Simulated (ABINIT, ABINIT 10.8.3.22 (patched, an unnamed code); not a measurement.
**Li2O (Fm-3m): G0W0 on several meshes in ABINIT**

Wanted: mesh dependence and cost of G0W0 for Li2O (Fm-3m).

Calculated with ABINIT 10.8.3.22 (patched build); LDA and many-body steps on it, plane waves.

### 1. The starting structure

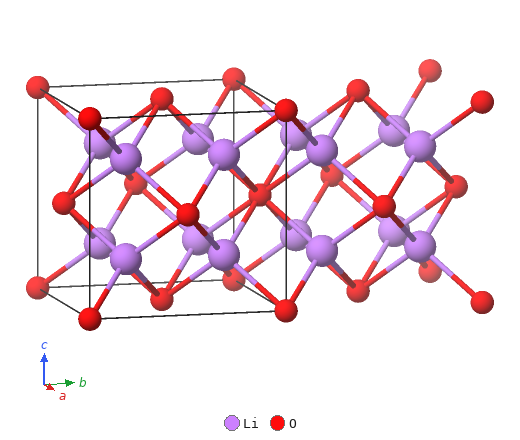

Start, viewed slightly off an axis; lithium purple, oxygen red. 1×2×1 cells are drawn. This picture shows the conventional cell, with its axes. Some periodic images of atoms are drawn too.

The cell and positions come from the Crystallography Open Database and are kept as given unless a step says otherwise.

### 2. Empty states on the mesh, 4×4×4 mesh, 85 bands

This step: ABINIT 10.8.3.22 (patched build); DFT, LDA, plane waves, norm-conserving pseudopotentials.

The sums over transitions need many empty states on a uniform mesh; this step solves for them.

File run.abi:

```
acell 3*1.0 Angstrom
rprim 
  -0.000000000000 2.305000000000 2.305000000000
  2.305000000000 0.000000000000 2.305000000000
  2.305000000000 2.305000000000 -0.000000000000
ntypat 2
znucl 3 8
natom 3
typat 1 1 2
xred 
  0.250000000000 0.250000000000 0.250000000000
  0.750000000000 0.750000000000 0.750000000000
  0.000000000000 0.000000000000 0.000000000000
pp_dirpath "pseudos"
pseudos "Li.upf, O.upf"
ecut 36
ngkpt 4 4 4
nshiftk 1
shiftk 0 0 0
kptopt 1
chksymbreak 0
iscf -2
irdden 1
istwfk *1
nband 85
nbdbuf 6
tolwfr 1e-09
nstep 60
prtvol 0
indata_prefix "in"
outdata_prefix "out"
tmpdata_prefix "tmp"
```

The run is started by

```bash
abinit run.abi > log
```

Numbers of over 12 decimals in the logs are rounded to 6 here.

What it wrote:

```text
.Version 10.8.3.22 of ABINIT. v10.8.2 released Aug 2026.

 Symmetries : space group Fm -3 m (#225); Bravais cF (face-center cubic)
[... echo of the input left out ...]
== DATASET  1 ==================================================================
-   mpi_nproc: 1, omp_nthreads: -1 (-1 if OMP is not activated)

--- !DatasetInfo
iteration_state: {dtset: 1, }
dimensions: {natom: 3, nkpt: 8, mband: 85, nsppol: 1, nspinor: 1, nspden: 1, mpw: 1724, }
cutoff_energies: {ecut:  36.0, pawecutdg:  -1.0, }
[...]
3.77646    3.77646    3.86416    3.86416    3.86416    4.15636    4.15636    4.15636
   4.18304    4.44255    4.44255    4.52876    4.52876    4.52876    4.53340    4.53340
   4.53340    4.59619    4.59619    4.59620    4.60237
 prteigrs : prtvol=0 or 1, do not print more k-points.

== END DATASET(S) ==============================================================
================================================================================

 -outvars: echo values of variables after computation  --------
            nband          85
             nkpt           8
          spgroup         225
 [... the other variables as echoed above ...]

 Calculation completed.
```

It took 25 s on 1 MPI rank of Arm Neoverse V1, shared host; peak memory 0.07 GiB.

This step gave:

* gap: 4.840 eV
* k of the valence top: 0, 0, 0
* k of the conduction bottom: 0.5, 0.5, 0
* least direct gap: 5.306 eV
* k points computed: 8
* lowest point of the top converged band, above the valence top: 109.9971 eV

On this mesh the gap is 4.840 eV.

The density comes from a self-consistent run that is not shown.

### 3. Screening, 4×4×4 mesh, 35 bands, screening to 141.5 eV

The RPA dielectric matrix is built and inverted for each q.

This step: RPA screening on LDA, plane waves, norm-conserving pseudopotentials.

run.abi, as its differences from that of step 2:

```diff
@@ -21,10 +21,11 @@
 chksymbreak 0
-iscf -2
-irdden 1
 istwfk *1
-nband 85
-nbdbuf 6
-tolwfr 1e-09
-nstep 60
-prtvol 0
+occopt 1
+irdwfk 1
+optdriver 3
+nband 35
+ecuteps 5.2
+inclvkb 2
+awtr 1
+symchi 1
 indata_prefix "in"
```

The run is started by

```bash
abinit run.abi > log
```

What it wrote:

```text
.Version 10.8.3.22 of ABINIT. v10.8.2 released Aug 2026.

 Symmetries : space group Fm -3 m (#225); Bravais cF (face-center cubic)
[... echo of the input left out ...]
== DATASET  1 ==================================================================
-   mpi_nproc: 1, omp_nthreads: -1 (-1 if OMP is not activated)

--- !DatasetInfo
iteration_state: {dtset: 1, }
dimensions: {natom: 3, nkpt: 8, mband: 35, nsppol: 1, nspinor: 1, nspden: 1, mpw: 1724, }
cutoff_energies: {ecut:  36.0, pawecutdg:  -1.0, }
electrons: {nelect:   1.20000000E+01, charge:   0.00000000E+00, occopt:   1.00000000E+00, tsmear:   1.00000000E-02, }

 SCREENING: Calculation of the susceptibility and dielectric matrices

 Based on a program developped by R.W. Godby, V. Olevano, G. Onida, and L. Reining.
 Incorporated in ABINIT by V. Olevano, G.-M. Rignanese, and M. Torrent.
.Using double precision arithmetic ; gwpc =  8

[... cell and pseudopotentials left out ...]
--------------------------------------------------------------------------------

 ==== K-mesh for the wavefunctions ====
 Number of points in the irreducible wedge :     8
[... list of points left out ...]
 Together with 48 symmetry operations and time-reversal symmetry
 yields    64 points in the full Brillouin Zone.

 ==== Q-mesh for the screening function ====
 Number of points in the irreducible wedge :     8
[... list of points left out ...]
 Together with 48 symmetry operations and time-reversal symmetry
 yields    64 points in the full Brillouin Zone.

 setmesh: FFT mesh size selected  =    24x   24x   24
          total number of points  =        13824

 vcoul_init : cutoff-mode = AUXILIARY_FUNCTION
 q-points for optical limit:   1
     1)      0.000010    0.000020    0.000030

- screening: taking advantage of time-reversal symmetry
- Maximum band index for partially occupied states nbvw = 6
- Remaining bands to be divided among processors   nbcw = 29
- Number of bands treated by each node ~29

 Number of electrons calculated from density =   12.0000; Expected =   12.0000
 average of density, n =  0.072601
 r_s =    1.4870
 omega_plasma =   25.9912 [eV]

 calculating chi0 at frequencies [eV] :
  1    0.000000E+00    0.000000E+00
  2    0.000000E+00    2.599121E+01

--------------------------------------------------------------------------------
  q-point number  1        q = ( 0.000000, 0.000000, 0.000000) [r.l.u.]
--------------------------------------------------------------------------------
[... chi0 elements left out ...]
 For q-point:  0.000010 0.000020 0.000030
  dielectric constant =   2.8325
  dielectric constant without local fields =   3.0831

  Average fulfillment of the sum rule on Im[epsilon] for q-point    1 :     48.61  [%]
[... wings left out ...]
  q-point number  2        q = ( 0.250000, 0.000000, 0.000000) [r.l.u.]
--------------------------------------------------------------------------------
[... chi0 elements left out ...]
  Average fulfillment of the sum rule on Im[epsilon] for q-point    2 :     68.05  [%]

 [... 6 further q-points ...]
```

Run time: 8 s. Hardware: 1 MPI rank; peak memory 0.13 GiB.

Numbers from this step:

```yaml
eps_infinity_with_local_fields_on_this_mesh_along_the_program_s_q_direction: 2.833
the_same_without_local_fields: 3.083
plasma_frequency: 25.99 eV
plane_waves_in_the_screening_matrix: 89
```

Local fields lower ε∞ by 8 %. On a Γ-centred mesh this coarse the value itself is usually too large, while a short band sum pulls it down.

### 4. 4×4×4

The self-energy is evaluated for the states that the input lists, and the levels follow from it, in one-shot runs by the linearised quasiparticle equation.

This step: G0W0 on LDA, plane waves, norm-conserving pseudopotentials.

run.abi, as its differences from that of step 3:

```diff
@@ -24,8 +24,17 @@
 irdwfk 1
-optdriver 3
+optdriver 4
 nband 35
+gwcalctyp 0
+ecutsigx 36
+symsigma 1
+nkptgw 2
+kptgw 
+  0.0000000000 0.0000000000 0.0000000000
+  0.5000000000 0.5000000000 0.0000000000
+bdgw 
+  4 10
+  5 9
 ecuteps 5.2
-inclvkb 2
-awtr 1
-symchi 1
+irdscr 1
+ppmodel 1
 indata_prefix "in"
```

The run is started by

```bash
abinit run.abi > log
```

What it wrote:

```text
.Version 10.8.3.22 of ABINIT. v10.8.2 released Aug 2026.

 Symmetries : space group Fm -3 m (#225); Bravais cF (face-center cubic)
[... echo of the input left out ...]
== DATASET  1 ==================================================================
-   mpi_nproc: 1, omp_nthreads: -1 (-1 if OMP is not activated)

--- !DatasetInfo
iteration_state: {dtset: 1, }
dimensions: {natom: 3, nkpt: 8, mband: 35, nsppol: 1, nspinor: 1, nspden: 1, mpw: 1724, }
cutoff_energies: {ecut:  36.0, pawecutdg:  -1.0, }
electrons: {nelect:   1.20000000E+01, charge:   0.00000000E+00, occopt:   1.00000000E+00, tsmear:   1.00000000E-02, }

 SIGMA: Calculation of the GW corrections

 Based on a program developped by R.W. Godby, V. Olevano, G. Onida, and L. Reining.
 Incorporated in ABINIT by V. Olevano, G.-M. Rignanese, and M. Torrent.
.Using double precision arithmetic ; gwpc =  8

[... cell and pseudopotentials left out ...]
--------------------------------------------------------------------------------

 ==== K-mesh for the wavefunctions ====
 Number of points in the irreducible wedge :     8
[... list of points left out ...]
 Together with 48 symmetry operations and time-reversal symmetry
 yields    64 points in the full Brillouin Zone.

 ==== Q-mesh for screening function ====
 Number of points in the irreducible wedge :     8
[... list of points left out ...]
 Together with 48 symmetry operations and time-reversal symmetry
 yields    64 points in the full Brillouin Zone.

 vcoul_init : cutoff-mode = AUXILIARY_FUNCTION
 q-points for optical limit:   1
     1)      0.000010    0.000020    0.000030
 setmesh: FFT mesh size selected  =    36x   36x   36
          total number of points  =        46656

 Number of electrons calculated from density =   12.0000; Expected =   12.0000
 average of density, n =  0.072601
 r_s =    1.4870
 omega_plasma =   25.9912 [eV]

 === KS Band Gaps ===
  >>>> For spin  1
   Minimum direct gap =   5.3066 [eV], located at k-point      :   0.0000  0.0000  0.0000
   Fundamental gap    =   4.8404 [eV], Top of valence bands at :   0.0000  0.0000  0.0000
                                       Bottom of conduction at :   0.5000  0.5000  0.0000
 SIGMA fundamental parameters:
 PLASMON POLE MODEL  1
 number of plane-waves for SigmaX                 1687
 number of plane-waves for SigmaC and W             89
 number of plane-waves for wavefunctions          1687
 number of bands                                    35
 number of independent spin polarizations            1
 number of spinorial components                      1
 number of k-points in IBZ                           8
 number of q-points in IBZ                           8
 number of symmetry operations                      48
 number of k-points in BZ                           64
 number of q-points in BZ                           64
 number of frequencies for dSigma/dE                 9
 frequency step for dSigma/dE [eV]                0.25
 number of omega for Sigma on real axis              0
 max omega for Sigma on real axis  [eV]           0.00
 zcut for avoiding poles [eV]                     0.10

 EPSILON^-1 parameters (SCR file):
 dimension of the eps^-1 matrix on file             89
 dimension of the eps^-1 matrix used                89
 number of plane-waves for wavefunctions          1687
 number of bands                                    35
 number of q-points in IBZ                           8
 number of frequencies                               2
 number of real frequencies                          1
 number of imag frequencies                          1

 matrix elements of self-energy operator (all in [eV])

 Perturbative Calculation

--- !SelfEnergy_ee
iteration_state: {dtset: 1, }
kpoint     : [   0.000,    0.000,    0.000, ]
spin       : 1
KS_gap     :    5.307
QP_gap     :    7.714
Delta_QP_KS:    2.408
data: !SigmaeeData |
     Band     E0 <VxcDFT>   SigX SigC(E0)      Z dSigC/dE  Sig(E)    E-E0       E
        4   0.575 -19.074 -24.686   4.251   0.790  -0.265 -20.149  -1.076  -0.500
        5   0.575 -19.074 -24.686   4.251   0.790  -0.265 -20.149  -1.076  -0.500
        6   0.575 -19.074 -24.686   4.251   0.790  -0.265 -20.149  -1.076  -0.500
        7   5.882 -10.964  -6.079  -3.312   0.847  -0.180  -9.632   1.332   7.214
        8  12.234  -9.780  -3.533  -3.784   0.858  -0.166  -7.667   2.113  14.347
        9  12.234  -9.780  -3.533  -3.784   0.858  -0.166  -7.667   2.113  14.347
[...]
--- !SelfEnergy_ee
iteration_state: {dtset: 1, }
kpoint     : [   0.500,    0.500,    0.000, ]
spin       : 1
KS_gap     :    6.272
QP_gap     :    8.888
Delta_QP_KS:    2.615
data: !SigmaeeData |
     Band     E0 <VxcDFT>   SigX SigC(E0)      Z dSigC/dE  Sig(E)    E-E0       E
[...]
7   5.416  -8.711  -3.876  -3.274   0.859  -0.164  -7.369   1.342   6.758
        8  13.891 -12.976  -5.959  -4.215   0.813  -0.230 -10.698   2.278  16.169
        9  13.891 -12.976  -5.959  -4.215   0.813  -0.230 -10.698   2.278  16.169

== END DATASET(S) ==============================================================
================================================================================

 -outvars: echo values of variables after computation  --------
           etotal      0.0000000000E+00
            nband          35
             nkpt           8
          spgroup         225
 [... the other variables as echoed above ...]

 Calculation completed.
```

Run time: 4.2 s. Hardware: 1 MPI rank; peak memory 0.14 GiB.

Numbers from this step:

```
G0W0 gap on the points computed              : 7.258 eV
starting gap on the mesh                     : 4.840 eV
k of the valence top                         : 0, 0, 0
k of the conduction bottom                   : 0.5, 0.5, 0
Z at the valence top                         : 0.79
Z at the conduction bottom                   : 0.859
least direct G0W0 gap on the computed points : 7.714 eV
```

The gap on the mesh goes from 4.84 eV to 7.26 eV, a correction of +2.42 eV.

### 5. Empty states on the mesh, 6×6×6 mesh, 39 bands

This step: DFT, LDA, plane waves, norm-conserving pseudopotentials.

run.abi, as its differences from that of step 4:

```diff
@@ -16,3 +16,3 @@
 ecut 36
-ngkpt 4 4 4
+ngkpt 6 6 6
 nshiftk 1
@@ -21,20 +21,10 @@
 chksymbreak 0
+iscf -2
+irdden 1
 istwfk *1
-occopt 1
-irdwfk 1
-optdriver 4
-nband 35
-gwcalctyp 0
-ecutsigx 36
-symsigma 1
-nkptgw 2
-kptgw 
-  0.0000000000 0.0000000000 0.0000000000
-  0.5000000000 0.5000000000 0.0000000000
-bdgw 
-  4 10
-  5 9
-ecuteps 5.2
-irdscr 1
-ppmodel 1
+nband 39
+nbdbuf 4
+tolwfr 1e-09
+nstep 60
+prtvol 0
 indata_prefix "in"
```

The run is started by

```bash
abinit run.abi > log
```

What it wrote:

```text
.Version 10.8.3.22 of ABINIT. v10.8.2 released Aug 2026.

 Symmetries : space group Fm -3 m (#225); Bravais cF (face-center cubic)
[... echo of the input left out ...]
== DATASET  1 ==================================================================
-   mpi_nproc: 1, omp_nthreads: -1 (-1 if OMP is not activated)

--- !DatasetInfo
iteration_state: {dtset: 1, }
dimensions: {natom: 3, nkpt: 16, mband: 39, nsppol: 1, nspinor: 1, nspden: 1, mpw: 1724, }
cutoff_energies: {ecut:  36.0, pawecutdg:  -1.0, }
[...]
1.03605    1.03605    1.04509    1.20495    1.72840    1.72840    1.72840    1.80955
   1.80955    1.86131    1.86131    1.86131    1.93558    1.93558    1.93558    2.15627
   2.15627    2.15627    2.17348    2.48567    2.48670    2.49227    2.49699
 prteigrs : prtvol=0 or 1, do not print more k-points.

== END DATASET(S) ==============================================================
================================================================================

 -outvars: echo values of variables after computation  --------
            nband          39
             nkpt          16
          spgroup         225
 [... the other variables as echoed above ...]

 Calculation completed.
```

The job ended after 16 s (1 MPI rank; peak memory 0.07 GiB).

This step gave:

* gap: 4.840 eV
* k of the valence top: 0, 0, 0
* k of the conduction bottom: 0.5, 0.5, 0
* least direct gap: 5.306 eV
* k points computed: 16
* lowest point of the top converged band, above the valence top: 56.5548 eV

On this mesh the gap is 4.840 eV.

(Part 1 of 2 ends here.)

[Paths, hosts, dates, memory and timing lines, banners, echoed tables and standing remarks are left out of the program output.]

[Logs are printed without paths, hosts, clocks, repeated set-up lines and the standing remarks that a program may print on its own settings, such as how far it seeks lower states.]

[Runs of the session that timed out or met a known fault of the program may be left out.]

[Hosts, paths, dates, database ids (printed as entryN), source tags and the programs' standing remarks are cut or masked in the printed files.]

[G0W0 gaps are taken among the corrected bands and points alone; a level outside them can change the order at an edge.]

[Where the unnamed code stands beside ABINIT at settings called matched, ABINIT's density can come from a denser mesh and the files from another edition; pairs whose starting gaps differed by over 0.03 eV were left out, so agreement reads better than it is.]
